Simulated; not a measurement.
# MgH (doublet): one geometry, many settings at distance Mg1–H2 = 1.550 Å

Aim: run MgH (doublet) at one geometry under a spread of methods and options, and see what each costs and gives.

Method: the settings change from run to run; program: unnamed code, Gaussian basis.

24 further runs of the same task are left out: 8 for a known fault of the program, 15 that didn't finish, 1 set aside as unsound or not needed. Runs told in other sessions of the task aren't counted.

## 1. The system

The geometry derives from a PBE0/def2-TZVP stationary point (not a proven minimum). One bond is set to the value named and the two fragments are kept rigid.

2 atoms, charge 0, spin multiplicity 2.

Atoms are counted from 1 here; the program's logs count them from 0.

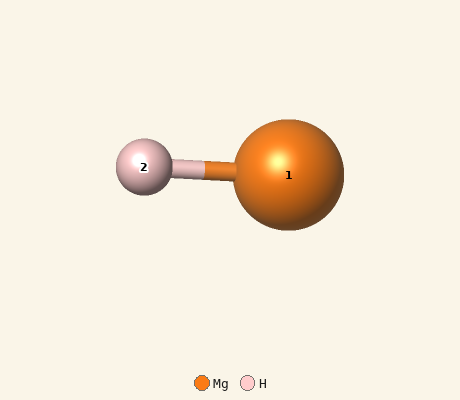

The geometry (magnesium orange, hydrogen pink); atoms are numbered from 1 in the order of the file.

## 2. CASSCF(5,7)/def2-SVPD

in.yaml

```yaml
crystal:
  periodic: [false, false, false]
  atoms:
    - {symbol: Mg, position_ang: [0.000000, 0.000000, 0.000000]}
    - {symbol: H, position_ang: [0.000000, 0.000000, 1.550000]}
basis:
  gaussian: {orbitals: def2-SVPD}
magnetization: {spin_polarized: false, initial_magnetization: 1}
hamiltonian: {pseudopotentials: {relativity: scalar}}
correlation: {active_space: {window: {electrons: 5, orbitals: 7}}}
```

The run is started by

```bash
> dft run in.yaml --threads 1 --pin off --events-out ev --progress --plain --max-ram 2393MiB
```

The program printed:

```text
Functional definition: HF
  name "HF"
  cite "Fock, Z. Phys. 61, 126 (1930) doi:10.1007/BF01340294"
  parent pbe
  exchange = exact_x
  correlation = 0
234 factors; integrals over basis functions are off by at most 8.1e-4 eV
mean field evaluation 1: about -5451.3039 eV, gradient 3.9e0 eV
mean field evaluation 2: about -5451.3117 eV, gradient 3.9e0 eV
mean field evaluation 4: about -5451.7972 eV, gradient 6.1e-1 eV
mean field evaluation 8: about -5451.8101 eV, gradient 2.6e-4 eV
mean field -5451.81007208 eV, -200.3503247792 hartree, gradient 8.7e-7 eV, S^2 0.750000; 0 other end points of the search recorded, 0 dependent functions left out
reference -5451.81007208 eV, -200.3503247792 hartree; 7, 6 occupied and 22, 23 virtual orbitals, 234 factors
state -5452.63895986 eV, -200.3807858435 hartree
Total energy: -5452.63895986 eV, -200.3807858435 hartree
Relativity: scalar
```

Run time: 0.76 s. Hardware: 1 thread of AMD EPYC 7B13, shared host.

From the report: 735 determinants; active occupations 2.00, 1.96, 1.00, 0.02, 0.01, 0.01, 0.01.

## 3. CCSDT(Q)/B on ROHF/6-31G

in.yaml

```yaml
crystal:
  periodic: [false, false, false]
  atoms:
    - {symbol: Mg, position_ang: [0.000000, 0.000000, 0.000000]}
    - {symbol: H, position_ang: [0.000000, 0.000000, 1.550000]}
basis:
  gaussian: {orbitals: 6-31G}
magnetization: {spin_polarized: false, initial_magnetization: 1}
correlation: {method: ccsdt_q_b, electrons: outside_noble_gas}
scf: {lower_state_search: light}
output: {forces: true}
```

The command is unchanged.

The program printed (excerpt; [...] marks lines left out):

```text
Functional definition: HF
  name "HF"
  cite "Fock, Z. Phys. 61, 126 (1930) doi:10.1007/BF01340294"
  parent pbe
[...]
286 factors; integrals over basis functions are off by at most 8.8e-8 eV
[...]
mean field -5445.61012962 eV, -200.1224810963 hartree, gradient 2.5e-6 eV, S^2 0.750000; 1 other end points of the search recorded, 0 dependent functions left out
determinant -5445.61012962 eV, -200.1224810963 hartree, with singles and doubles -5446.23004373 eV, -200.1452625198 hartree
determinant -5443.02404094 eV, -200.0274440904 hartree, with singles and doubles -5443.87176165 eV, -200.0585972517 hartree
5 core orbitals not correlated: weight in the atoms' cores, before any rotation towards them, 1.000 or more for the frozen orbitals, at most 0.000 for the correlated occupied ones
reference -5445.61012962 eV, -200.1224810963 hartree; 2, 1 occupied and 8, 9 virtual orbitals, 286 factors
second order -0.38368647 eV of doubles, -0.00733648 eV of singles
cycle   1  -0.51241501 eV  change   -1.2e-1 eV  update   4.1e-2
[...]
cycle  12  -0.63504585 eV  change    6.2e-8 eV  update   2.8e-7
perturbative correction 0.00000000 eV, 0.0000000000 hartree
[...]
Total energy: -5446.24517547 eV, -200.1458186008 hartree
Atom 0 at     0.000000     0.000000     0.000000 Å, force     0.000000    -0.000000    -2.624906 eV/Å
Atom 1 at     0.000000     0.000000     1.550000 Å, force    -0.000000     0.000000     2.624906 eV/Å
Dipole moment:    -0.000000     0.000000    -0.141720 e Å
```

It took 1.4 s on 1 thread of AMD EPYC 7B13, shared host.

From the report: correlation -0.6350 eV; T1 0.039; largest double amplitude 0.05.

## 4. NEVPT4(SD)(3,5)/6-31++G**

in.yaml

```yaml
crystal:
  periodic: [false, false, false]
  atoms:
    - {symbol: Mg, position_ang: [0.000000, 0.000000, 0.000000]}
    - {symbol: H, position_ang: [0.000000, 0.000000, 1.550000]}
basis:
  gaussian: {orbitals: "6-31++G**"}
magnetization: {spin_polarized: false, initial_magnetization: 1}
hamiltonian: {pseudopotentials: {relativity: scalar}}
correlation: {method: fic_nevpt4_sd, electrons: outside_noble_gas, active_space: {window: {electrons: 3, orbitals: 5}, states: [{multiplicity: 2, weights: [1, 0.5, 1]}]}}
scf: {lower_state_search: full}
```

Launched as before.

The program printed (excerpt; [...] marks lines left out):

```text
Functional definition: HF
  name "HF"
  cite "Fock, Z. Phys. 61, 126 (1930) doi:10.1007/BF01340294"
  parent pbe
[...]
402 factors; integrals over basis functions are off by at most 2.6e-7 eV
[...]
mean field -5453.42062591 eV, -200.4095115408 hartree, gradient 1.0e-6 eV, S^2 0.750000; 0 other end points of the search recorded, 0 dependent functions left out
reference -5453.42062591 eV, -200.4095115408 hartree; 7, 6 occupied and 22, 23 virtual orbitals, 402 factors
state -5453.87163648 eV, -200.4260858736 hartree
state -5451.52565969 eV, -200.3398728170 hartree
state -5451.52565969 eV, -200.3398728170 hartree
state -5453.87163648 eV, -200.4260858736 hartree; corrected -5454.33065179 eV, -200.4429543753 hartree
state -5451.52565969 eV, -200.3398728170 hartree; corrected -5452.00049005 eV, -200.3573225106 hartree
state -5451.52565969 eV, -200.3398728170 hartree; corrected -5452.00049005 eV, -200.3573225106 hartree
an earlier search ended where averaged states of different weights were degenerate, so these states were given the mean of their weights and the orbitals were optimised with it
Total energy: -5452.93255475 eV, -200.3915752565 hartree
Relativity: scalar
```

Run time: 0.82 s. Hardware: 1 thread of AMD EPYC 7B13, shared host.

From the report: 15 determinants; active occupations (of the averaged states) 1.93, 0.43, 0.30, 0.30, 0.03.

## 5. CASCI(7,5)/6-31G

in.yaml

```yaml
crystal:
  periodic: [false, false, false]
  atoms:
    - {symbol: Mg, position_ang: [0.000000, 0.000000, 0.000000]}
    - {symbol: H, position_ang: [0.000000, 0.000000, 1.550000]}
basis:
  gaussian: {orbitals: 6-31G}
magnetization: {spin_polarized: false, initial_magnetization: 1}
correlation: {active_space: {window: {electrons: 7, orbitals: 5}, fixed_orbitals: true, states: [{multiplicity: 2, weights: [1, 1, 1]}, {multiplicity: 4, weights: [1]}], root: 0}}
output: {forces: true}
```

The command is unchanged.

The program printed (excerpt; [...] marks lines left out):

```text
Functional definition: HF
  name "HF"
  cite "Fock, Z. Phys. 61, 126 (1930) doi:10.1007/BF01340294"
  parent pbe
[...]
286 factors; integrals over basis functions are off by at most 8.8e-8 eV
[...]
mean field -5445.61012962 eV, -200.1224810963 hartree, gradient 2.5e-6 eV, S^2 0.750000; 0 other end points of the search recorded, 0 dependent functions left out
reference -5445.61012962 eV, -200.1224810963 hartree; 7, 6 occupied and 8, 9 virtual orbitals, 286 factors
state -5445.62605514 eV, -200.1230663485 hartree
state -5442.85277248 eV, -200.0211500903 hartree
state -5438.97257164 eV, -199.8785553397 hartree
state -5439.42398043 eV, -199.8951443068 hartree
[...]
WARN: the results are in doubt because the space or a class takes a part of the degenerate orbitals at 1.2760 eV
Total energy: -5445.62605514 eV, -200.1230663485 hartree
Atom 0 at     0.000000     0.000000     0.000000 Å, force     0.000000     0.000000    -2.440258 eV/Å
Atom 1 at     0.000000     0.000000     1.550000 Å, force    -0.000000     0.000000     2.440258 eV/Å
Dipole moment:    -0.000000    -0.000000    -0.209231 e Å
In doubt: the space or a class takes a part of the degenerate orbitals at 1.2760 eV
```

Wall time 0.18 s (1 thread of AMD EPYC 7B13, shared host).

From the report: 14 determinants; active occupations (of the averaged states) 2.00, 2.00, 1.49, 0.99, 0.52. Mind the lines of doubt at the end of the log.

## 6. CCSDT(Q)/B on ROHF/def2-SVPD

in.yaml

```yaml
crystal:
  periodic: [false, false, false]
  atoms:
    - {symbol: Mg, position_ang: [0.000000, 0.000000, 0.000000]}
    - {symbol: H, position_ang: [0.000000, 0.000000, 1.550000]}
basis:
  gaussian: {orbitals: def2-SVPD}
magnetization: {spin_polarized: false, initial_magnetization: 1}
correlation: {method: ccsdt_q_b, electrons: outside_noble_gas}
scf: {lower_state_search: off}
output: {forces: true}
```

Launched as before.

The program printed (excerpt; [...] marks lines left out):

```text
Functional definition: HF
  name "HF"
  cite "Fock, Z. Phys. 61, 126 (1930) doi:10.1007/BF01340294"
  parent pbe
[...]
405 factors; integrals over basis functions are off by at most 1.9e-7 eV
[...]
mean field -5444.17014977 eV, -200.0695628129 hartree, gradient 8.4e-7 eV, S^2 0.750000; 0 other end points of the search recorded, 0 dependent functions left out
5 core orbitals not correlated: weight in the atoms' cores, before any rotation towards them, 1.000 or more for the frozen orbitals, at most 0.000 for the correlated occupied ones
reference -5444.17014977 eV, -200.0695628129 hartree; 2, 1 occupied and 22, 23 virtual orbitals, 405 factors
second order -0.70607335 eV of doubles, -0.00665726 eV of singles
cycle   1  -0.89190969 eV  change   -1.8e-1 eV  update   4.0e-2
[...]
cycle  13  -1.00351740 eV  change    2.0e-7 eV  update   1.6e-7
perturbative correction 0.00000000 eV, 0.0000000000 hartree
[...]
Total energy: -5445.17366717 eV, -200.1064413971 hartree
Atom 0 at     0.000000     0.000000     0.000000 Å, force    -0.000000    -0.000000    -2.194595 eV/Å
Atom 1 at     0.000000     0.000000     1.550000 Å, force     0.000000     0.000000     2.194595 eV/Å
Dipole moment:     0.000000    -0.000000    -0.173236 e Å
Checks for a lower state left out: starts, cluster_reference, orbital_swaps, neighbouring_geometries, increment
```

Run time: 2.8 s. Hardware: 1 thread of AMD EPYC 7B13, shared host.

From the report: correlation -1.0035 eV; T1 0.028; largest double amplitude 0.04.

## 7. The runs in one table

 † marks a result that the program doubts.

```
                                                             level         correlated  functions  energy (eV)    time
                            CASSCF(5,7)/def2-SVPD (relativity set)                            29   -5452.6390  0.76 s
                                          CCSDT(Q)/B on ROHF/6-31G  outside noble gas         15   -5446.2452   1.4 s
NEVPT4(SD)(3,5)/6-31++G** (mean of several states, relativity set)  outside noble gas         29   -5452.9326  0.82 s
                    CASCI(7,5)/6-31G (lowest root of an average) †                            15   -5445.6261  0.18 s
                                      CCSDT(Q)/B on ROHF/def2-SVPD  outside noble gas         29   -5445.1737   2.8 s
```

## 8. What came out

| quantity | value |
| --- | --- |
| runs | 5 |
| quickest | CASCI(7,5)/6-31G (lowest root of an average) †, 0.18 s |
| slowest | CCSDT(Q)/B on ROHF/def2-SVPD, 2.8 s |

What this shows: Total energies in different bases, with other cores or another treatment of relativity can't be set against each other. CCSDT(Q)/B on ROHF/def2-SVPD took 15 times as long as CASCI(7,5)/6-31G (lowest root of an average) †; the jobs differ in more than the method.
